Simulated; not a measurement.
**RbNa3 (I4/mmm): equation of state with a fit**

Where is the equilibrium volume of RbNa3 (I4/mmm), and how stiff is it? Aim: an equation of state with a fit, for RbNa3 (I4/mmm), run from a script.

Computed with an electronic-structure code through its Python package. Level of theory: DFT r2SCAN, plane waves, PAW.

### 1 Starting point

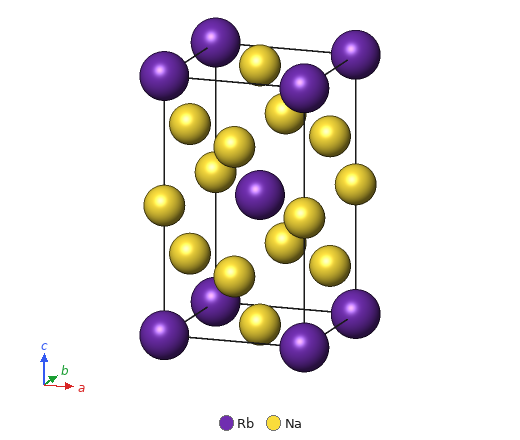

The starting structure, viewed slightly off an axis; rubidium purple, sodium yellow. The cell is the conventional one. Atoms on cell faces are repeated.

The script holds or builds the structure itself.

### 2 Script

Contents of run_eos.py:

```python
from dataclasses import dataclass
import logging
import sys

import dft as az
from ase.eos import EquationOfState
from ase.units import GPa
import numpy as np

logging.basicConfig(stream=sys.stdout, format="%(levelname)s %(message)s")
log = logging.getLogger("rbna3")
log.setLevel(logging.INFO)


@dataclass
class Options:
    functional: str = "r2scan"
    smearing: str = "gaussian"
    smearing_width: float = 0.05
    kgrid: tuple[int, ...] = (6, 6, 6)


settings = Options()

vectors0 = np.array([
    [-3.02209, 3.02209, 5.40907],
    [3.02209, -3.02209, 5.40907],
    [3.02209, 3.02209, -5.40907],
])
sites = [
    ("Rb", (0.0, 0.0, 0.0)),
    ("Na", (0.75, 0.25, 0.5)),
    ("Na", (0.25, 0.75, 0.5)),
    ("Na", (0.5, 0.5, 0.0)),
]


def on_lattice(cell):
    crystal = az.Crystal(lattice=az.Lattice.of(cell))
    for symbol, position in sites:
        crystal = crystal.atom(symbol, position)
    return crystal

volumes, energies = [], []
for scale in np.linspace(0.9, 1.1, 9):
    cell = vectors0 * scale ** (1 / 3)
    setup = (
        on_lattice(cell).calculation()
        .functional(settings.functional)
        .basis(24 * az.Ha)
        .occupations(settings.smearing, width=settings.smearing_width)
        .kpoints(*settings.kgrid)
    )
    rep = setup.run(threads=1).report
    volumes.append(abs(np.linalg.det(cell)) / len(sites))
    energies.append(rep["free_energy_ev"] / len(sites))
    log.info(f"V = {volumes[-1]:8.4f} A^3/atom  F = {energies[-1]:.5f} eV/atom")

eos = EquationOfState(volumes, energies, eos="vinet")
v0, e0, bulk = eos.fit()
log.info(f"V0 = {v0:.4f} A^3/atom, E0 = {e0:.5f} eV/atom, B = {bulk / GPa:.1f} GPa")
eos.plot("eos.png")
```

### 3 The calls as engine input

The package turns the script's settings into the engine's input (first run):

```yaml
crystal:
  lattice:
    - [-2.9177958143228273, 2.9177958143228273, 5.222399665588774]
    - [2.9177958143228273, -2.9177958143228273, 5.222399665588774]
    - [2.9177958143228273, 2.9177958143228273, -5.222399665588774]
  atoms:
    - { symbol: Rb, position: [0.0, 0.0, 0.0] }
    - { symbol: Na, position: [0.75, 0.25, 0.5] }
    - { symbol: Na, position: [0.25, 0.75, 0.5] }
    - { symbol: Na, position: [0.5, 0.5, 0.0] }
basis:
  ecutwfc: 653.073269903712
kpoints:
  mp_grid:
    grid: [6, 6, 6]
hamiltonian:
  xc: r2scan
scf:
  occupations:
    method: gaussian
    width: 0.05
```

### 4 Launch

Run with:

```console
python run_eos.py
```

The program printed:

```text
INFO V =  44.4611 A^3/atom  F = -1935.89817 eV/atom
INFO V =  45.6961 A^3/atom  F = -1935.90329 eV/atom
INFO V =  46.9311 A^3/atom  F = -1935.90688 eV/atom
INFO V =  48.1662 A^3/atom  F = -1935.90911 eV/atom
INFO V =  49.4012 A^3/atom  F = -1935.91012 eV/atom
INFO V =  50.6362 A^3/atom  F = -1935.91005 eV/atom
INFO V =  51.8712 A^3/atom  F = -1935.90902 eV/atom
INFO V =  53.1063 A^3/atom  F = -1935.90712 eV/atom
INFO V =  54.3413 A^3/atom  F = -1935.90445 eV/atom
INFO V0 = 49.9292 A^3/atom, E0 = -1935.91022 eV/atom, B = 5.4 GPa
```

It took 2.7 min on 1 thread of Arm Neoverse V1, shared host; peak memory 1.3 GiB.

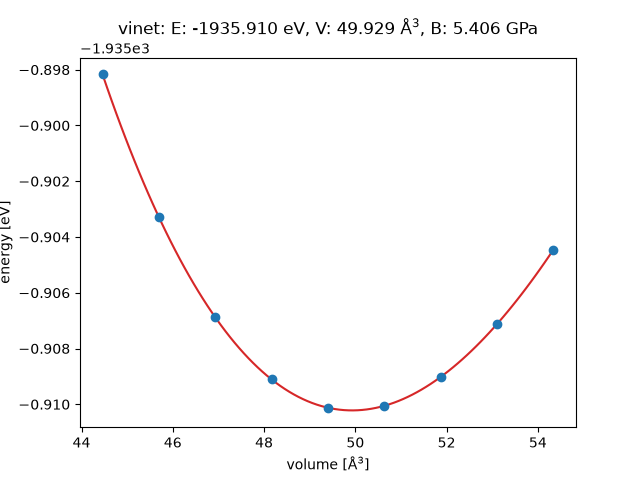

eos.png, as the script drew it.

### 5 What changed from run to run

The engine's inputs for some of the other runs:

Run 3, against run 1:

```diff
@@ -3,3 +3,3 @@
-    - [-2.9177958143228273, 2.9177958143228273, 5.222399665588774]
-    - [2.9177958143228273, -2.9177958143228273, 5.222399665588774]
-    - [2.9177958143228273, 2.9177958143228273, -5.222399665588774]
+    - [-2.970858238351014, 2.970858238351014, 5.317373132936914]
+    - [2.970858238351014, -2.970858238351014, 5.317373132936914]
+    - [2.970858238351014, 2.970858238351014, -5.317373132936914]
```

Run 7, against run 1:

```diff
@@ -3,3 +3,3 @@
-    - [-2.9177958143228273, 2.9177958143228273, 5.222399665588774]
-    - [2.9177958143228273, -2.9177958143228273, 5.222399665588774]
-    - [2.9177958143228273, 2.9177958143228273, -5.222399665588774]
+    - [-3.071641265966601, 3.071641265966601, 5.497759041756519]
+    - [3.071641265966601, -3.071641265966601, 5.497759041756519]
+    - [3.071641265966601, 3.071641265966601, -5.497759041756519]
```

Run 9, against run 1:

```diff
@@ -3,3 +3,3 @@
-    - [-2.9177958143228273, 2.9177958143228273, 5.222399665588774]
-    - [2.9177958143228273, -2.9177958143228273, 5.222399665588774]
-    - [2.9177958143228273, 2.9177958143228273, -5.222399665588774]
+    - [-3.119643414119533, 3.119643414119533, 5.583675404111572]
+    - [3.119643414119533, -3.119643414119533, 5.583675404111572]
+    - [3.119643414119533, 3.119643414119533, -5.583675404111572]
```

### 6 The runs side by side

One row for each of the 9 runs:

| run | volume (Å³/atom) | energy from run 5 (meV/atom) | SCF cycles | CPU time (s) |
| --- | --- | --- | --- | --- |
| 1 | 44.461 | 11.95 | 8 | 19 |
| 2 | 45.696 | 6.83 | 8 | 19 |
| 3 | 46.931 | 3.24 | 8 | 19 |
| 4 | 48.166 | 1.01 | 6 | 17 |
| 5 | 49.401 | 0.00 | 6 | 17 |
| 6 | 50.636 | 0.07 | 6 | 17 |
| 7 | 51.871 | 1.10 | 6 | 17 |
| 8 | 53.106 | 3.00 | 6 | 17 |
| 9 | 54.341 | 5.67 | 6 | 17 |

Energies are free energies F = E - TS of the smeared occupations. 

### 7 Outcome

| quantity | value |
| --- | --- |
| runs compared | 9 |
| range of energy | 11.95 meV/atom |
| lowest point, volume (Å³/atom) | 49.401 |
| equilibrium volume (fit) | 49.93 Å³/atom |
| bulk modulus (fit) | 5 GPa |

What this shows: A third-order Birch-Murnaghan fit through the 9 points (the script's own form differs a little) has its minimum at 49.93 Å³ an atom, 1.1 % above the typed cell, with a bulk modulus of 5 GPa and dB/dP = 3.6. From that minimum the energy rises by 12.1 meV an atom on the compressed side and 5.8 meV on the expanded side. Reading the output:
- Shape and fractional positions are held along the curve, so the bulk modulus is an upper value where they are free to relax.
- This cell is a computed structure, which may not be the phase found in nature.
